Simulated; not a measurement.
# N on an O site in ZrO₂: computed EPR spectrum

Density-functional theory (PBE) gave the hyperfine couplings of this centre in ZrO₂ (spin 1/2), and a spin Hamiltonian with them the powder spectrum at 9.3 GHz, with a chosen line width of 0.3 mT. Nothing here is fitted to an experiment.

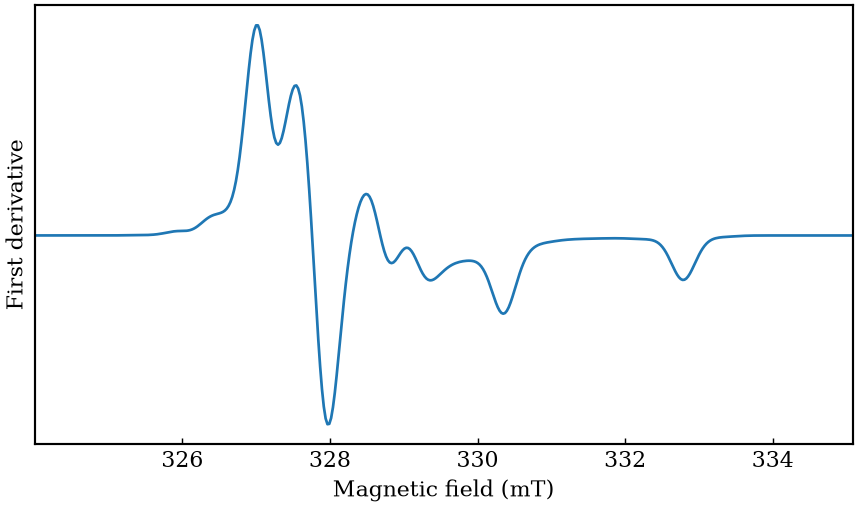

| nucleus | number | distance from the N atom (Å) | abundance (%) | A_iso (MHz) | principal values (MHz) |
| --- | --- | --- | --- | --- | --- |
| ¹⁴N | 1 | 0.00 | 99.63 | 13.3 | −14.7, −14.1, 68.7 |
| ¹⁷O | 1 | 2.55 | 0.04 | −11.2 | −36.6, 1.4, 1.5 |
| ¹⁷O | 1 | 2.56 | 0.04 | −17.4 | −34.6, −8.9, −8.7 |
| ¹⁷O | 2 | 2.63 | 0.04 | −8.0 | −25.1, 0.5, 0.7 |
| ⁹¹Zr | 1 | 2.57 | 11.22 | 8.6 | −0.1, 12.8, 12.9 |
| ⁹¹Zr | 1 | 2.09 | 11.22 | −4.0 | −8.7, −2.3, −1.0 |

The strongest coupling in the table to an abundant isotope is that of the ¹⁴N nucleus: −15 to 69 MHz depending on the direction of the field, up to 2.43 mT. By itself it splits the signal into 3 lines. With PBE0 the isotropic part of this coupling is 15.8 in place of 13.3 MHz, so it depends on the functional. Only the six kinds of nuclei with the strongest couplings are listed. Because g depends on direction (from 2.011 to 2.028), the signal would spread from 327.7 to 330.3 mT even without any nuclei. The g shifts come from orbital moments inside spheres around the atoms. The cell has 24 atoms, which puts neighbouring centres 7.2 Å apart. That is far more crowded than in a dilute crystal. Atoms that lie as near to a neighbouring centre as to this one are left out.

Measured cost of this study's runs, whether or not they are used above (Zr8NO15, 24 atoms), on shared hosts:

| program | run | level | k-mesh | cutoff | hardware | wall time |
| --- | --- | --- | --- | --- | --- | --- |
| unnamed code | relaxation of atoms and fields at the nuclei | PBE, spin-polarised | 2×2×2 | 420 eV | 4 threads of Arm Neoverse V1 | 3.7 min |
| unnamed code | SCF and fields at the nuclei | PBE, spin-polarised | 2×2×2 | 420 eV | 4 threads of Arm Neoverse V1 | 24 s |
| unnamed code | SCF and fields at the nuclei | PBEsol, spin-polarised | 2×2×2 | 420 eV | 4 threads of Arm Neoverse V1 | 16 s |
| unnamed code | SCF and fields at the nuclei | PBE0, spin-polarised | 2×2×2 | 420 eV | 4 threads of Arm Neoverse V1 | 5.9 min |
